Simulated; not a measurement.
# MoS₂: field-gradient calculation

The run: field-gradient calculation of MoS₂ (P6₃/mmc, 6 atoms in the cell). Method and program: DFT, PBE, plane-wave PAW, default files, scalar-relativistic, frozen cores, spin-polarised.

The structure derives from an entry of the Crystallography Open Database. Figures and captions count atoms from 1; the log counts them from 0 in places.

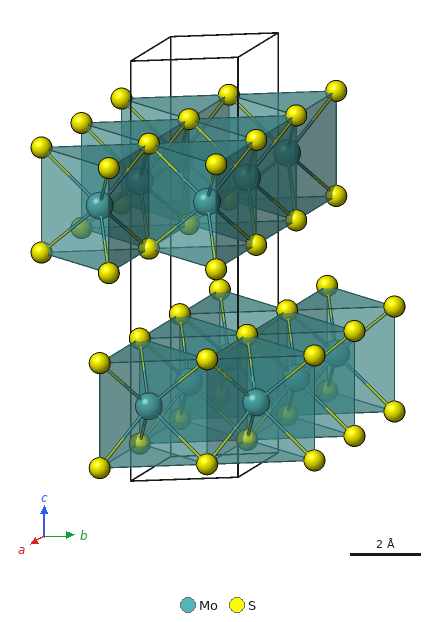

Figure 1. The structure (polyhedral view of the cell of the calculation, repeated 3 × 2 × 1, seen slightly off an axis; polyhedra are completed across the faces of the cell).

**Summary**

```tsv
quantity	value
outcome	converged
space group (tolerance 0.01 Å)	P6₃/mmc (194)
electrons treated	52
free energy	−13525.5280 eV
Fermi energy	11.298 eV
gap on the k-point mesh	1.00 eV
net moment of the cell	0.00 μB
integrated absolute moment	0.00 μB
pressure	4.41 GPa
field gradient V_zz (10²¹ V/m²)	Mo −7.41, Mo −7.41, S −5.23, S −5.23, S −5.23, S −5.23
largest force (length of the vector), held atoms and coordinates included	0.132 eV/Å
hardware	2 threads of Arm Neoverse N1, 54 GiB of memory available, shared host
wall time	24 s (CPU time 46 s)
peak memory	0.56 GiB
```

**Remarks**

The program warns: the field gradients leave out spin–orbit coupling; some starting moments were not kept.

**Input**
```yaml
crystal:
  lattice:
    - [3.14, 0.0, 0.0]
    - [-1.57, 2.7193197679, 0.0]
    - [0.0, 0.0, 12.53]
  atoms:
    - { symbol: Mo, position: [0.3333333333, 0.6666666667, 0.25], spin: 2.0 }
    - { symbol: Mo, position: [0.6666666667, 0.3333333333, 0.75], spin: 2.0 }
    - { symbol: S, position: [0.3333333333, 0.6666666667, 0.625] }
    - { symbol: S, position: [0.6666666667, 0.3333333333, 0.125] }
    - { symbol: S, position: [0.3333333333, 0.6666666667, 0.875] }
    - { symbol: S, position: [0.6666666667, 0.3333333333, 0.375] }
magnetization:
  spin_polarized: true
kpoints:
  mp_grid: { grid: [12, 12, 3] }
scf:
  occupations: { method: fermi_dirac, width: 0.01 }
hamiltonian:
  xc: pbe
  pseudopotentials: { kind: paw, frozen_core: stored }
output:
  forces: true
  stress: true
  populations: true
  efg: { quadrupole_moments_barn: { Mo: -0.022, S: -0.0694 } }
```

Launch command:
```bash
dft run input.yaml --threads 2 --pin off --max-ram 4096MiB --backend cpu --events-out ev --progress --plain --runs-dir out
```

**What the program printed**
```
Mo: output.efg is read without spin–orbit coupling, which moves field gradients at and beside such atoms by some per cent and up to a factor of two; PAW files take it under magnetization.noncollinear and magnetization.spin_orbit
Engine: dft, aarch64-unknown-linux-gnu
Pseudopotentials: kind: paw
Pseudopotential: Mo, paw, valence charge 14, recommended cutoff 420 eV (normal), Mo.paw
Pseudopotential: S, paw, valence charge 6, recommended cutoff 420 eV (normal), S.paw
Functional definition: PBE
  parameter kappa = 0.804
  parameter beta = 0.06672455060314922
  exchange = pbe_x(kappa = kappa, mu = beta*pi^2/3)
  correlation = pbe_c(beta = beta)
Crystal: 6 atoms, lattice volume = 106.989 Å³
Basis set: ecut = 420 eV, 2057 PW (Γ), exchange–correlation on 48×48×180 points (8 copies of the dense FFT grid, shifted against one another)
Bands: 34, of which v1, the nominal top of the filled ones, is band 26 counted from 1 (25 counted from 0)
Symmetry: 24 space group operations
Space group: P63/mmc (ITA 194), of the structure as read, at distance tolerance 4.7e-5 Å
Magnetic group: BNS 194.263 (UNI 1493), of the structure as read, at distance tolerance 4.7e-5 Å
k-points: 38 of 432
Non-local potential: Mo, projectors of the file, l = 0: 3, l = 1: 2, l = 2: 2, l = 3: 1
Non-local potential: S, projectors of the file, l = 0: 2, l = 1: 2, l = 2: 2
PAW form: soft (Blöchl's): semilocal exchange-correlation on the pseudo side does not see the compensation charge
PAW one-centre angular grid: Mo, 590 points (default); XC on 64 Gauss nodes
PAW one-centre angular grid: S, 110 points (default); XC on 64 Gauss nodes
Initial density: superposition of atomic densities (chi_scale 0.1, normalization cell)
Starting moments: Σ|m| = 4 μB on 2 of 6 sites
Initial wavefunctions: pseudopotential atomic-orbital guess
Functional: x = pbe(κ = 0.804, μ = 0.2195149727645171), c = pbe(β = 0.06672455060314922)
SCF iter   1: F=—  HF=-13528.702625 eV  |F-HF|=—  |Δ(HF+E_count)|=         —  Δρ=7.06e-2 (↑7.06e-2 ↓3.22e-2)  dr2=8.10e0  dr2_m=1.56e0  M=0.000 μB ∫|m|=0.451 μB  β_m=0.30  ethr=3.10e-3  ⟨swp⟩=7.4  Hψ=11825  notcnv=0
Mixer restart at iter 1: flushing history
preconditioner: auto → Resta (q_TF=auto, 2.419 Å⁻¹)  ε∞=7.1  [insulator: Δε(μ)=0.706 eV  Ē_g=8.756 eV  σ=0.010 eV  W_gap=1.00  n_scr=26 (ndim 8)  ℏωp=21.5 eV  f_vac=0.003  D(μ)=0.00/eV (n_scr^D=0)  ε∞_Penn≈7.1]
spin=Collinear: Resta preconditioning applied to the charge; magnetization (m = ρ↑ − ρ↓) channel mixes plain (no charge-response kernel on spin).
SCF iter   2: F=—  HF=-13526.704079 eV  |F-HF|=—  |Δ(HF+E_count)|=    2.00e0  Δρ=4.55e-2 (↑4.55e-2 ↓2.38e-2)  dr2=2.60e0  dr2_m=7.85e-1  M=0.000 μB ∫|m|=0.356 μB  β_m=0.53  ethr=3.10e-3  ⟨swp⟩=3.3  Hψ=5424  notcnv=0  defer=169
SCF iter   3: F=—  HF=-13525.504091 eV  |F-HF|=—  |Δ(HF+E_count)|=    1.20e0  Δρ=9.80e-3 (↑7.38e-3 ↓9.80e-3)  dr2=2.27e-1  dr2_m=4.19e-2  M=0.000 μB ∫|m|=0.150 μB  β_m=0.76  ethr=3.10e-3  ⟨swp⟩=2.5  Hψ=4829  notcnv=0  defer=169
SCF iter   4: F=—  HF=-13525.526031 eV  |F-HF|=—  |Δ(HF+E_count)|=   2.19e-2  Δρ=2.13e-3 (↑2.13e-3 ↓1.33e-3)  dr2=1.61e-2  dr2_m=3.94e-4  M=0.000 μB ∫|m|=0.030 μB  β_m=0.88  ethr=4.36e-4  ⟨swp⟩=3.0  Hψ=4700  notcnv=0  defer=180
SCF iter   5: F=—  HF=-13525.527461 eV  |F-HF|=—  |Δ(HF+E_count)|=   1.43e-3  Δρ=3.65e-4 (↑3.60e-4 ↓3.65e-4)  dr2=1.04e-3  dr2_m=7.58e-6  M=0.000 μB ∫|m|=0.006 μB  β_m=0.94  ethr=3.10e-5  ⟨swp⟩=2.4  Hψ=4846  notcnv=0  defer=180
SCF iter   6: F=—  HF=-13525.527922 eV  |F-HF|=—  |Δ(HF+E_count)|=   4.61e-4  Δρ=1.07e-4 (↑1.02e-4 ↓1.07e-4)  dr2=7.35e-5  dr2_m=9.69e-8  M=0.000 μB ∫|m|=0.000 μB  β_m=0.97  ethr=2.00e-6  ⟨swp⟩=2.0  Hψ=4067  notcnv=0  defer=180
SCF iter   7: F=—  HF=-13525.528039 eV  |F-HF|=—  |Δ(HF+E_count)|=   1.18e-4  Δρ=3.64e-5 (↑3.64e-5 ↓2.57e-5)  dr2=8.12e-6  dr2_m=7.09e-8  M=0.000 μB ∫|m|=0.000 μB  β_m=0.99  ethr=1.41e-7  ⟨swp⟩=2.0  Hψ=4040  notcnv=0  defer=180
SCF iter   8: F=—  HF=-13525.528049 eV  |F-HF|=—  |Δ(HF+E_count)|=   9.92e-6  Δρ=5.84e-6 (↑5.84e-6 ↓5.25e-6)  dr2=8.50e-8  dr2_m=9.70e-9  M=0.000 μB ∫|m|=0.000 μB  β_m=0.99  ethr=1.56e-8  ⟨swp⟩=2.0  Hψ=3834  notcnv=0  defer=180
SCF iter   9: F=—  HF=-13525.528050 eV  |F-HF|=—  |Δ(HF+E_count)|=   3.59e-7  Δρ=1.95e-6 (↑1.58e-6 ↓1.95e-6)  dr2=2.88e-8  dr2_m=8.28e-11  M=0.000 μB ∫|m|=0.000 μB  β_m=1.00  ethr=1.63e-10  ⟨swp⟩=2.4  Hψ=4273  notcnv=0  defer=180
SCF iter  10: F=-13525.528050 eV  HF=-13525.528050 eV  |F-HF|=5.50e-9  |Δ(HF+E_count)|=   1.40e-8  Δρ=8.46e-7 (↑6.36e-7 ↓8.46e-7)  dr2=6.12e-9  dr2_m=1.22e-11  M=0.000 μB ∫|m|=0.000 μB  ethr=5.54e-11  ⟨swp⟩=8.4  Hψ=10238  notcnv=0
SCF 1 converged in 10 iterations: F = -13525.528050 eV  dr2 = 6.12e-9
  greatest PAW one-centre occupation: 0.998 electrons in one spin orbital (limit 2), on the Mo atom at site 1 (counted from 0), in its partial waves of l = 0
```

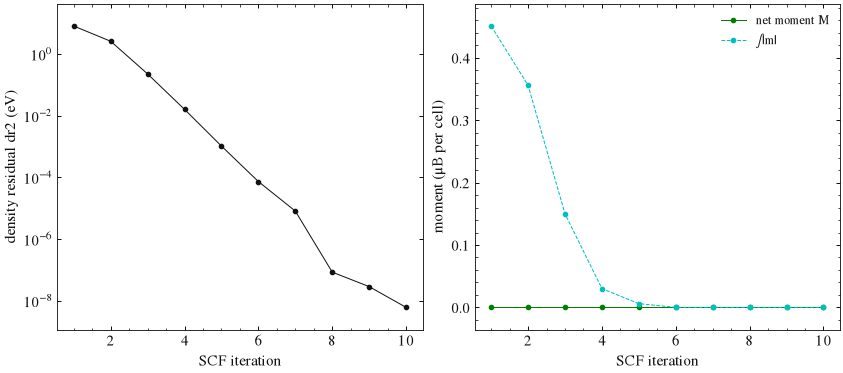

Figure 2. Convergence of the self-consistent field: density residual dr2 and magnetic moment against the SCF iteration. The residual falls at every step. The net moment stays at 0.0 μB per cell, and ∫|m| falls to zero.

```
WARN: the starting moments were not kept: the SCF closed with an absolute magnetisation of 7.2e-6 μB, where they sum to 4 μB in size (2 sites). That is at most 0.1 of that sum. Measured as dr2_m measures the in/out step, that magnetisation stands 3.1e-12 eV from none, at or under the dr2_threshold of 1.0e-7 eV: it is no larger than a step whose dr2_m would equal this threshold. The system may hold no moment; this SCF shows only that its start led to no more than that. To try another start: raise the starting moments (crystal.atoms[].spin, magnetization.per_species, magnetization.initial_magnetization, or on a non-collinear deck that types none of these the spinor_matrix: blocks that start its atoms; where the total moment is fixed, keep their sum and leave initial_magnetization as it is; typed ones take the place of any that the run laid by itself, positive ones on a crystal's lanthanoids without a Hubbard term where scf.initial_density.shell_occupations: [] is typed) or, if the notice of its spin-set hold's release reads "site moments contracting" or "site moments show no strong build", lengthen the hold (scf.mixing.spin_hold: { on: { confirm: 4 } }). Each may lead to a state that holds a moment. A second SCF, from the converged charge density, with the starting moments and any scf.initial_density.shell_occupations laid on it anew, would have followed, and was not run: the deck does not ask for one (magnetization.retry_lost_moments is false, the default). To let it run, set magnetization.retry_lost_moments: true and run the deck again, where that key's refused combinations let it; where memory then withholds it, that run's warning says so.
SCF converged after 10 iterations
Magnetization: 0.0000 μB (26.0000 up, 26.0000 down)
Absolute magnetization: 0.0000 μB (∫|ρ↑−ρ↓|, with the PAW one-centre terms)
Spin contamination: 0.0000 ħ² per cell (⟨S²⟩ above its minimum at these occupations)
Per-site moments (μB) at R_I (Å): [(1.374977292598866e-6, 0.9882515525446866), (1.374977292604679e-6, 0.9882515525446866), (-7.140291987854911e-7, 0.9882515525446866), (-7.140291987436231e-7, 0.9882515525446867), (-7.140291987713621e-7, 0.9882515525446867), (-7.140291987149407e-7, 0.9882515525446866)]
Free energy (F): -13525.528050 eV
Harris-Foulkes:  -13525.528050 eV  (|F-HF|=5.50e-9)
Internal energy: -13525.528050 eV  (E = F + TS)
E sigma→0 (E₀):  -13525.528050 eV
Fermi energy:    11.298245 eV
--- Per-component energies (eV) ---
  E_band       = -312.603976
  E_kinetic    = 1314.886848
  E_local      = -4065.636752  (includes V_loc(G=0)·N_el)
  E_nonlocal   = 398.523313
  E_hartree    = 1579.029155
  E_xc         = -758.134044
  E_vxc        = -811.534649  (∫ρ·V_xc dr)
  E_paw        = -8803.232581  (= ΣΔE_a)
  E_vpaw       = -306.896218  (= ΣTr[D̂ρ^β])
  E_aug_tail   = 0.000070  (compensation charges beyond the density's cutoff)
  E_ewald      = -3190.964058
  E_smearing   = -0.000000  (= −TS)
  E_closure    = 0.000000  (closes the sum)
  Σ components = -13525.528050   (vs F -13525.528050, Δ=0.00e0)
--- Forces (eV/Å), atoms counted from 1 ---
  atom   1  Mo     0.00000000    -0.00000000     0.00000000
  atom   2  Mo     0.00000000     0.00000000     0.00000000
  atom   3  S     -0.00000000     0.00000000    -0.13222883
  atom   4  S     -0.00000000    -0.00000000    -0.13222883
  atom   5  S      0.00000000     0.00000000     0.13222883
  atom   6  S      0.00000000    -0.00000000     0.13222883
  max |Σ_I F_I| component: 2.78e-17 eV/Å
--- Stress (GPa, compression-positive) ---
        4.895734       0.000000       0.000000
       -0.000000       4.895734       0.000000
        0.000000       0.000000       3.445790
  P = ⅓ Tr σ = 4.4124 GPa (44.124 kbar)
--- PAW observables at the nuclei: V_zz in 10²¹ V/m², potentials from the cell's mean, atoms counted from 1 ---
  atom   1  Mo V_zz =    -7.408023   η = 0.0000   by run symmetry: allowed   C_q = +3.9408 MHz
            electrostatic potential = -6351.201005 V   contact ρ = 595255.303964 e/Å³   contact ρ_s (e/Å³): all electrons +0.000010, valence +0.000014
  atom   2  Mo V_zz =    -7.408023   η = 0.0000   by run symmetry: allowed   C_q = +3.9408 MHz
            electrostatic potential = -6351.201005 V   contact ρ = 595255.303964 e/Å³   contact ρ_s (e/Å³): all electrons +0.000010, valence +0.000014
  atom   3  S  V_zz =    -5.230841   η = 0.0000   by run symmetry: allowed   C_q = +8.7778 MHz
            electrostatic potential = -1636.707252 V   contact ρ = 19771.334652 e/Å³   contact ρ_s (e/Å³): all electrons -0.000002, valence -0.000002
  atom   4  S  V_zz =    -5.230841   η = 0.0000   by run symmetry: allowed   C_q = +8.7778 MHz
            electrostatic potential = -1636.707252 V   contact ρ = 19771.334652 e/Å³   contact ρ_s (e/Å³): all electrons -0.000002, valence -0.000002
  atom   5  S  V_zz =    -5.230841   η = 0.0000   by run symmetry: allowed   C_q = +8.7778 MHz
            electrostatic potential = -1636.707252 V   contact ρ = 19771.334652 e/Å³   contact ρ_s (e/Å³): all electrons -0.000002, valence -0.000002
  atom   6  S  V_zz =    -5.230841   η = 0.0000   by run symmetry: allowed   C_q = +8.7778 MHz
            electrostatic potential = -1636.707252 V   contact ρ = 19771.334652 e/Å³   contact ρ_s (e/Å³): all electrons -0.000002, valence -0.000002
--- Band table (eV; the first three rows and the last of 76) ---
  k-point 0 ↑: bands = ["-50.5746", "-50.5746", "-24.7436", "-24.7435", "-24.4863", "-24.4863", "-24.4863", "-24.4863", "-4.1176", "-3.8960", "-2.8739", "-2.5060", "4.0254", "4.9256", "7.4198", "7.6513", "7.6513", "7.6609", "7.6609", "8.7776", "8.7776", "8.8125", "8.8125", "9.5175", "9.6866", "10.8086", "13.0953", "13.0953", "13.1179", "13.1179", "13.2748", "13.2748", "13.4113", "13.4113"]
  k-point 1 ↑: bands = ["-50.5746", "-50.5746", "-24.7436", "-24.7435", "-24.4863", "-24.4863", "-24.4863", "-24.4863", "-4.0715", "-3.9629", "-2.7719", "-2.5902", "4.2091", "4.6446", "7.6536", "7.6536", "7.6584", "7.6584", "7.8461", "8.7149", "8.7864", "8.7864", "8.8038", "8.8038", "10.2879", "10.6833", "13.0973", "13.0973", "13.1073", "13.1073", "13.3137", "13.3137", "13.3806", "13.3806"]
  k-point 2 ↑: bands = ["-50.5716", "-50.5716", "-24.7377", "-24.7376", "-24.5158", "-24.5158", "-24.4930", "-24.4930", "-4.0085", "-3.7881", "-2.8229", "-2.4660", "4.1498", "5.0473", "7.2092", "7.4094", "7.4254", "7.7622", "7.7761", "8.3215", "8.6036", "8.6424", "8.8849", "9.7000", "9.7359", "10.6337", "12.9682", "13.0041", "13.0481", "13.1435", "13.1438", "13.2656", "13.2992", "13.3184"]
  k-point 37 ↓: bands = ["-50.5241", "-50.5241", "-24.8072", "-24.8072", "-24.7590", "-24.7590", "-24.6451", "-24.6451", "-1.7109", "-1.7109", "-1.6995", "-1.6995", "4.6454", "4.7111", "5.4965", "5.4965", "6.0131", "6.1214", "6.5449", "6.5449", "7.3297", "7.3297", "8.0282", "8.0282", "10.1928", "10.2642", "12.0617", "12.0617", "12.9966", "13.4438", "13.8632", "13.8632", "15.2481", "15.2481"]
--- Löwdin populations: 6 sites ---
  site symbol       q [e]    m [muB]
     0     Mo     13.6931     0.0000
     1     Mo     13.6931     0.0000
     2      S      6.0527    -0.0000
     3      S      6.0527    -0.0000
     4      S      6.0527    -0.0000
     5      S      6.0527    -0.0000
  spilling = 0.007749 (of n_electrons = 52.000000)
```

**File populations.tsv**
```
# site	symbol	l	j	q_up	q_dn
# orbitals = lowdin
# n_electrons = 52.000000
# spilling = 0.007749
0	Mo	0_4S	-	0.982565	0.982565
0	Mo	0_5S	-	0.260252	0.260252
0	Mo	1_4P	-	2.996951	2.996951
0	Mo	2_4D	-	2.606787	2.606785
1	Mo	0_4S	-	0.982565	0.982565
1	Mo	0_5S	-	0.260252	0.260252
1	Mo	1_4P	-	2.996951	2.996951
1	Mo	2_4D	-	2.606787	2.606785
2	S	0_3S	-	0.882961	0.882961
2	S	1_3P	-	2.143391	2.143392
3	S	0_3S	-	0.882961	0.882961
3	S	1_3P	-	2.143391	2.143392
4	S	0_3S	-	0.882961	0.882961
4	S	1_3P	-	2.143391	2.143392
5	S	0_3S	-	0.882961	0.882961
5	S	1_3P	-	2.143391	2.143392
```

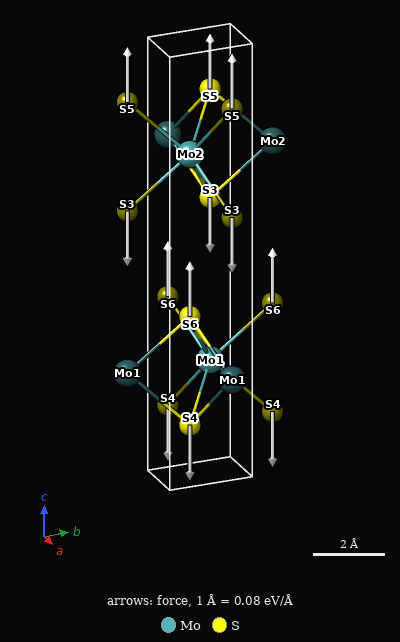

Figure 3. Forces on the atoms as white arrows (ball-and-stick view of the cell of the calculation, seen slightly off an axis; neighbours outside the cell are drawn fainter; atoms are numbered from 1 in the order of the input). The largest act on all 4 S atoms (0.13 eV/Å). The geometry is not a stationary point of this energy.

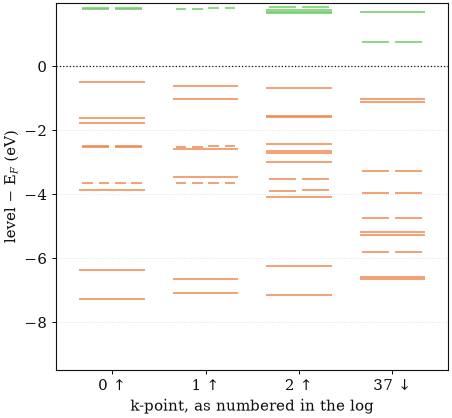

Figure 4. Kohn–Sham levels near the Fermi level (dotted) at the few k-points that the log prints; levels within 0.02 eV of each other stand side by side. Among these points the highest filled and lowest empty levels are 1.25 eV apart; the gap on the full mesh, 1.00 eV, has an edge at a point that isn't printed.
